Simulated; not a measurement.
## Single-point calculation, with input and output: LaFeSi (part 1 of 2)

- system: LaFeSi (P4/nmm, 6 atoms in the cell)
- method: DFT PBE, scalar-relativistic, plane waves, PAW, spin-polarised

The structure derives from a Materials Project entry. Figures and captions count atoms from 1; the log counts them from 0 in places.

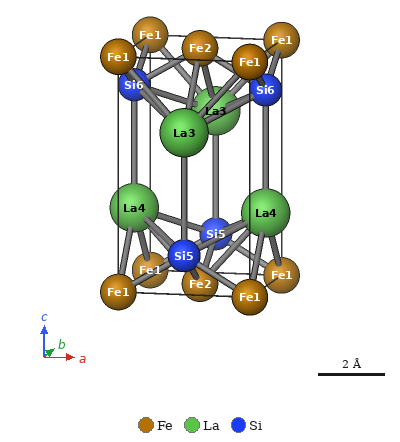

Fig. 1: The input geometry (ball-and-stick view of the cell of the calculation, seen slightly off an axis; atoms are numbered from 1 in the order of the input). An atom can appear more than once, as a periodic image.

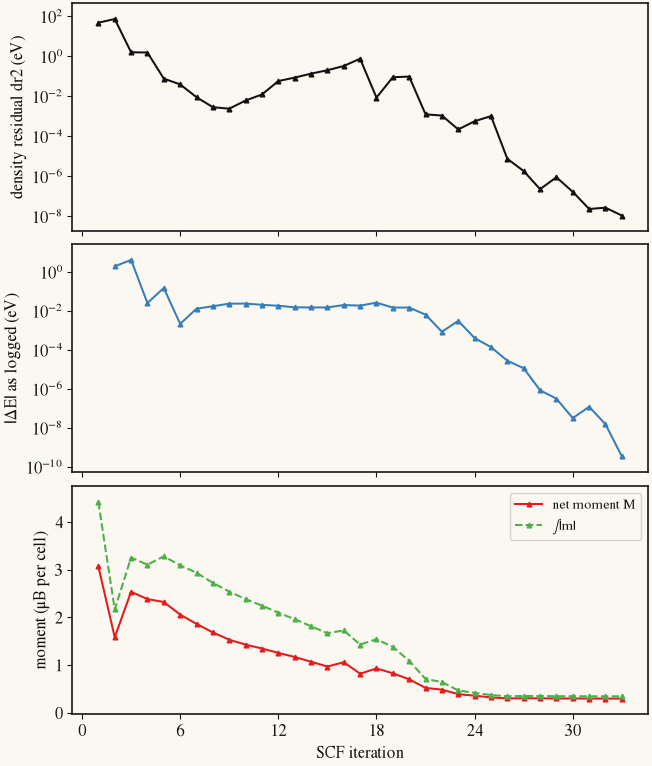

Fig. 2: Convergence of the self-consistent field: density residual dr2, size of the energy change and magnetic moment against the SCF iteration. The residual falls unevenly and jumps up by a factor of two or more 6 times on the way down. The net moment goes from 3.1 to 0.3 μB per cell.

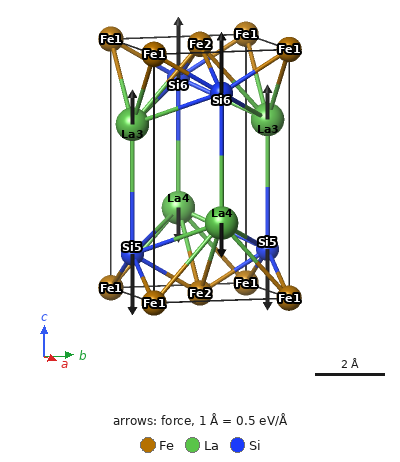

Fig. 3: Forces on the atoms as black arrows (ball-and-stick view of the cell of the calculation, seen slightly off an axis; atoms are numbered from 1 in the order of the input). The largest act on Si5, Si6 (0.90 eV/Å); La3, La4 (0.52 eV/Å). The geometry is not a stationary point of this energy.

The input that produced these results follows, with the program's output.

## Input file
```yaml
crystal:
  lattice:
    - [4.15418772, 0.0, 0.0]
    - [0.0, 4.15418772, 0.0]
    - [0.0, 0.0, 7.33052694]
  atoms:
    - { symbol: Fe, position: [0.0, 0.0, 0.0], spin: 2.5 }
    - { symbol: Fe, position: [0.5, 0.5, 0.0], spin: 2.5 }
    - { symbol: La, position: [0.5, 0.0, 0.68813424] }
    - { symbol: La, position: [0.0, 0.5, 0.31186576] }
    - { symbol: Si, position: [0.5, 0.0, 0.16567438] }
    - { symbol: Si, position: [0.0, 0.5, 0.83432562] }
basis:
  ecutwfc: 420
kpoints:
  mp_grid: { grid: [4, 4, 4] }
hamiltonian:
  xc: pbe
scf:
  occupations: { method: gaussian, width: 0.1 }
  lower_state_search: "off"
output:
  forces: true
  stress: true
  eigenvalues: true
  populations: true
magnetization:
  spin_polarized: true
```

Launched with:
```bash
dft run input.yaml --threads 8 --pin off --max-ram 14336MiB --backend cpu --events-out ev --progress --plain --runs-dir out
```

## The program's output
```
La: projections on atomic orbitals take those of the free atom [Kr 4d10] 4f0 5s2 5p6 5d1 6s2, of charge +0.00 (hamiltonian.pseudopotentials.projection_atoms); the dataset's partial waves leave at most 1.9e-5 of an orbital's norm unspanned inside its sphere
Engine: dft, x86_64-unknown-linux-gnu
Pseudopotentials: kind: paw
Pseudopotential: Fe, paw, valence charge 16, recommended cutoff 420 eV (normal), Fe.paw
Pseudopotential: La, paw, valence charge 11, recommended cutoff 420 eV (normal), La.paw
Pseudopotential: Si, paw, valence charge 4, recommended cutoff 420 eV (normal), Si.paw
Functional definition: PBE
  parameter kappa = 0.804
  parameter beta = 0.06672455060314922
  exchange = pbe_x(kappa = kappa, mu = beta*pi^2/3)
  correlation = pbe_c(beta = beta)
Crystal: 6 atoms, lattice volume = 126.505 Å³
Basis set: ecut = 420 eV, 2457 PW (Γ), exchange–correlation on 60×60×100 points (8 copies of the dense FFT grid, shifted against one another)
Bands: 41, of which v1, the nominal top of the filled ones, is band 31 counted from 1 (30 counted from 0)
Symmetry: 16 space group operations
Space group: P4/nmm (ITA 129), of the structure as read, at distance tolerance 5.0e-5 Å
Magnetic group: BNS 129.411 (UNI 1071), of the structure as read, at distance tolerance 5.0e-5 Å
k-points: 18 of 64
Non-local potential: Fe, projectors of the file, l = 0: 3, l = 1: 2, l = 2: 3, l = 3: 1
Non-local potential: La, projectors of the file, l = 0: 3, l = 1: 2, l = 2: 2, l = 3: 3
Non-local potential: Si, projectors of the file, l = 0: 2, l = 1: 2, l = 2: 2
PAW form: soft (Blöchl's): semilocal exchange-correlation on the pseudo side does not see the compensation charge
PAW one-centre angular grid: Fe, 590 points (default); XC on 64 Gauss nodes
PAW one-centre angular grid: La, 590 points (default); XC on 64 Gauss nodes
PAW one-centre angular grid: Si, 110 points (default); XC on 64 Gauss nodes
Initial density: superposition of atomic densities (chi_scale 0.1, normalization cell, long waves kept (reshape's long-wave potential 0.08 eV rms))
Starting moments: Σ|m| = 5 μB on 2 of 6 sites
Initial wavefunctions: pseudopotential atomic-orbital guess
Functional: x = pbe(κ = 0.804, μ = 0.2195149727645171), c = pbe(β = 0.06672455060314922)
```

Run time: the PBE single point behind this (6 atoms in its input) took 7 s (wall time) on 8 threads of Intel Xeon Platinum 8488C (Sapphire Rapids), with a peak memory of 0.75 GiB. The host was shared, so the time is rough. The program was a development build.
